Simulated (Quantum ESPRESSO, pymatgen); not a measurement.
# Lattice constants of Mo₃Os: measured and computed

Mo₃Os (space group Pm3̄n, No. 223); a = 4.968 Å, as measured (Journal of Low Temperature Physics 57, 529 (1984)). The cell and the atoms were relaxed at zero pressure with six functionals in Quantum ESPRESSO.

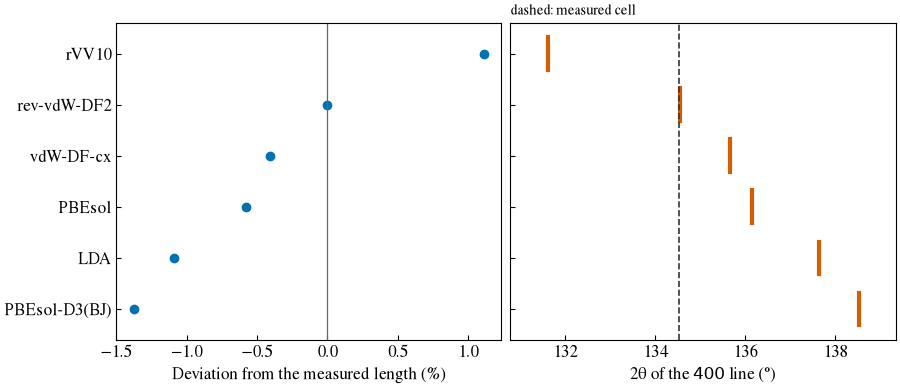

rev-vdW-DF2 comes closest to the measured volume (0.0 %); PBEsol-D3(BJ) gives the smallest cell (−4.1 %) and rVV10 the largest (+3.4 %). The dispersion correction in PBEsol-D3(BJ) makes the cell's volume 2.4 % smaller than with PBEsol alone. In a powder pattern that matters: with Cr Kα radiation (2.2910 Å) the (400) line stands at 134.53° for the measured cell and between 131.61° and 138.51° for the computed ones, a smaller cell giving the larger angle. The computed cells leave out thermal expansion and zero-point motion, which usually make a real cell slightly larger; the temperature of the measurement isn't recorded.

| functional | a (Å) | volume (%) |
| --- | --- | --- |
| measured | 4.968 |  |
| PBEsol-D3(BJ) | 4.900 | −4.1 |
| LDA | 4.914 | −3.2 |
| PBEsol | 4.939 | −1.7 |
| vdW-DF-cx | 4.948 | −1.2 |
| rev-vdW-DF2 | 4.968 | 0.0 |
| rVV10 | 5.023 | +3.4 |

What the underlying runs cost (Mo3Os), on shared hosts:

| program | run | level | atoms | k-mesh | cutoff | hardware | wall time |
| --- | --- | --- | --- | --- | --- | --- | --- |
| pymatgen | X-ray powder pattern | – | – | – | – | 4 threads of Arm Neoverse V1 | 1.9 s |
| Quantum ESPRESSO's pw.x | cell relaxation | PBEsol | 8 | 7×7×7 | 544.2 eV | 8 MPI ranks of Arm Neoverse V1 | 1.8 min |
| Quantum ESPRESSO's pw.x | cell relaxation | LDA | 8 | 7×7×7 | 544.2 eV | 8 MPI ranks of Arm Neoverse V1 | 1.9 min |
| Quantum ESPRESSO's pw.x | cell relaxation | PBEsol-D3(BJ) | 8 | 7×7×7 | 544.2 eV | 8 MPI ranks of Arm Neoverse V1 | 2.2 min |
| Quantum ESPRESSO's pw.x | cell relaxation | vdW-DF-cx | 8 | 7×7×7 | 544.2 eV | 8 MPI ranks of Arm Neoverse V1 | 2.3 min |
| Quantum ESPRESSO's pw.x | cell relaxation | rVV10 | 8 | 7×7×7 | 544.2 eV | 8 MPI ranks of Arm Neoverse V1 | 2.4 min |
| Quantum ESPRESSO's pw.x | cell relaxation | rev-vdW-DF2 | 8 | 7×7×7 | 544.2 eV | 8 MPI ranks of Arm Neoverse V1 | 99 s |

[This study's Quantum ESPRESSO runs used version 7.5.]
